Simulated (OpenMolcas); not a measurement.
# Xe⁺: RASSCF terms and fine-structure levels

Which level of Xe⁺ lies lowest, and where do the others fall? The reference wave functions come first, then spin-orbit coupling.

Method: state-averaged RASSCF, spin-orbit coupling by RASSI with atomic mean-field integrals. Code: OpenMolcas 26.06.

2 further runs of the same task are left out: 2 set aside as unsound or not needed.

### 1 The atom as given

```
Species                           : Xe⁺ (xenon, Z = 54, 53 electrons)
Basis                             : ANO-RCC-VQZP [8s7p5d3f2g], 93 functions
Scalar Hamiltonian                : DKH2, point nucleus
Inactive shells                   : 1s 2s 2p 3s 3p 3d 4s 4p 4d 5s
Active space                      : 5 electrons in 9 orbitals (RAS2 5p; RAS3 5d 6s, at most 1 electrons)
Some configurations of this space : 5s2 5p4 5d, 5s2 5p4 6s, 5s2 5p5
Orbitals                          : optimised for each spin and parity, averaged over the low roots
```

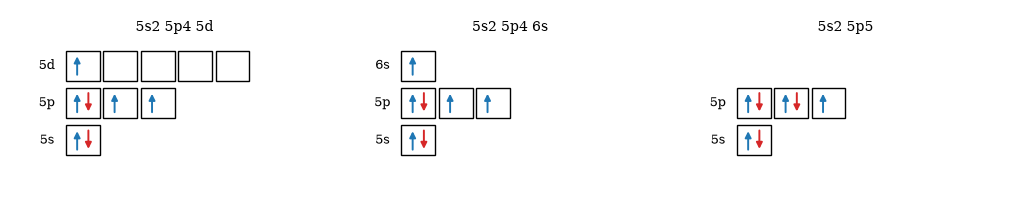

Occupation of the outer shells (arrows by Hund's rule).

Each step is its own input file, run in one work folder so that later steps find the files of earlier ones. Labels, J, g values, rates, χT and fits are worked out afterwards by a script from the matrices that RASSI stores.

### 2 Basis and integrals

Input file a.inp:

```
&GATEWAY
Coord
1

Xe 0.0 0.0 0.0
Basis=ANO-RCC-VQZP
Group=XYZ
NoMove
AngMom=0.0 0.0 0.0
AMFI
&SEWARD
```

Output:

```text
Basis set label: XE.ANO-RCC...8S7P5D3F2G.

      Electronic valence basis set:
      ------------------
      Associated Effective Charge  54.000000 au
      Associated Actual Charge     54.000000 au
      Nuclear Model: Point charge

      Shell  nPrim  nBasis  Cartesian Spherical Contaminant
         s      22       8        X
         p      19       7        X
         d      13       5                 X
         f       5       3                 X
         g       3       2                 X
                  Relativistic Douglas-Kroll-Hess integrals:
                    - DKH order of Hamiltonian: 2
                    - DKH order of Properties : 0
                  Atomic mean-field integrals
```

### 3 Reference wave functions, doublets of odd parity, 3 roots

Input file a.inp:

```
&RASSCF
FileOrb=start.orb
Symmetry=2
Spin=2
nActEl=5 0 1
Inactive=15 9
Ras2=0 3
Ras3=6 0
CIRoot=3 3 1
SDav=3
CIMx=300
Iter=120 100
PrWF=0.3
OrbListing=Nothing
MaxOrb=0
Thrs=2.0e-7 1.0e-1 5.0e-4
Atom
>>> COPY $Project.JobIph JOB001
```

start.orb holds the contracted functions of the basis, ordered by shell, or the orbitals of the step before.

Output, shortened:

```text
[...]
      Number of active orbitals                  9
[...]
      Spin quantum number                      0.5
[...]
      Active orbitals                            6   3
[...]
      Number of CSFs                             3
      Number of root(s) required                 3
[...]
 ###    WARNING: Problems in orbital optimization.                           ###
 ###                                                                         ###
 ###                                                                         ###
[...]
      Convergence after  4 iterations
[...]
      Natural orbitals and occupation numbers for root  1
      sym 1:   0.000000   0.000000   0.000000   0.000000   0.000000   0.000000
      sym 2:   1.000000   2.000000   2.000000
      Natural orbitals and occupation numbers for root  2
      sym 1:   0.000000   0.000000   0.000000   0.000000   0.000000   0.000000
      sym 2:   2.000000   1.000000   2.000000
      Natural orbitals and occupation numbers for root  3
      sym 1:   0.000000   0.000000   0.000000   0.000000   0.000000   0.000000
      sym 2:   2.000000   2.000000   1.000000
::    RASSCF root number  1 Total energy:  -7441.04720007
::    RASSCF root number  2 Total energy:  -7441.04720007
::    RASSCF root number  3 Total energy:  -7441.04720007
```

The warning on the orbital optimisation comes with active orbitals that are nearly full or empty in all roots, whose rotations are then almost redundant.

### 4 Reference wave functions, quartets of even parity, 18 roots

Input file a.inp:

```
&RASSCF
FileOrb=start.orb
Symmetry=1
Spin=4
nActEl=5 0 1
Inactive=15 9
Ras2=0 3
Ras3=6 0
CIRoot=18 18 1
SDav=18
CIMx=300
Iter=120 100
PrWF=0.3
OrbListing=Nothing
MaxOrb=0
Thrs=2.0e-7 1.0e-1 5.0e-4
Atom
>>> COPY $Project.JobIph JOB002
```

Output, shortened:

```text
[...]
      Number of active orbitals                  9
[...]
      Spin quantum number                      1.5
[...]
      Active orbitals                            6   3
[...]
      Number of CSFs                            18
      Number of root(s) required                18
[...]
      Convergence after  4 iterations
[...]
      Natural orbitals and occupation numbers for root  1
      sym 1:   0.459119  -0.000000   0.003108   0.537773  -0.000000   0.000000
      sym 2:   1.537773   1.003108   1.459119
      Natural orbitals and occupation numbers for root  2
      sym 1:   0.000000   0.173948   0.159490   0.000000   0.666562   0.000000
      sym 2:   1.159490   1.173948   1.666562
      Natural orbitals and occupation numbers for root  3
      sym 1:   0.148133  -0.000000   0.185915   0.000000   0.665952   0.000000
      sym 2:   1.665952   1.185915   1.148133
::    RASSCF root number  1 Total energy:  -7440.59291356
::    RASSCF root number  2 Total energy:  -7440.59291356
[...]
::    RASSCF root number 15 Total energy:  -7440.54405951
::    RASSCF root number 16 Total energy:  -7440.51373984
::    RASSCF root number 17 Total energy:  -7440.51373984
::    RASSCF root number 18 Total energy:  -7440.51373984
```

### 5 RASSCF: doublets of even parity, 49 roots

Input file a.inp:

```
&RASSCF
FileOrb=start.orb
Symmetry=1
Spin=2
nActEl=5 0 1
Inactive=15 9
Ras2=0 3
Ras3=6 0
CIRoot=49 49 1
SDav=54
CIMx=300
Iter=120 100
PrWF=0.3
OrbListing=Nothing
MaxOrb=0
Thrs=2.0e-7 1.0e-1 5.0e-4
Atom
>>> COPY $Project.JobIph JOB003
```

Output, shortened:

```text
[...]
      Number of active orbitals                  9
[...]
      Spin quantum number                      0.5
[...]
      Active orbitals                            6   3
[...]
      Number of CSFs                            54
      Number of root(s) required                49
[...]
      Convergence after  5 iterations
[...]
      Natural orbitals and occupation numbers for root  1
      sym 1:   0.059800   0.038516  -0.000000   0.038516   0.059800   0.803367
      sym 2:   1.038516   1.038516   1.922967
      Natural orbitals and occupation numbers for root  2
      sym 1:   0.038516   0.038516  -0.000000   0.059800   0.059800   0.803367
      sym 2:   1.922967   1.038516   1.038516
      Natural orbitals and occupation numbers for root  3
      sym 1:   0.038516   0.059800   0.059800   0.038516  -0.000000   0.803367
      sym 2:   1.038516   1.922967   1.038516
::    RASSCF root number  1 Total energy:  -7440.54785966
::    RASSCF root number  2 Total energy:  -7440.54785966
[...]
::    RASSCF root number 27 Total energy:  -7440.49650997
::    RASSCF root number 28 Total energy:  -7440.49202174
::    RASSCF root number 29 Total energy:  -7440.49202174
::    RASSCF root number 30 Total energy:  -7440.49202174
```

(Continued in part 2 of 2.)

Cost: the OpenMolcas run behind this needed 35 s of wall time on one thread (processor not recorded).
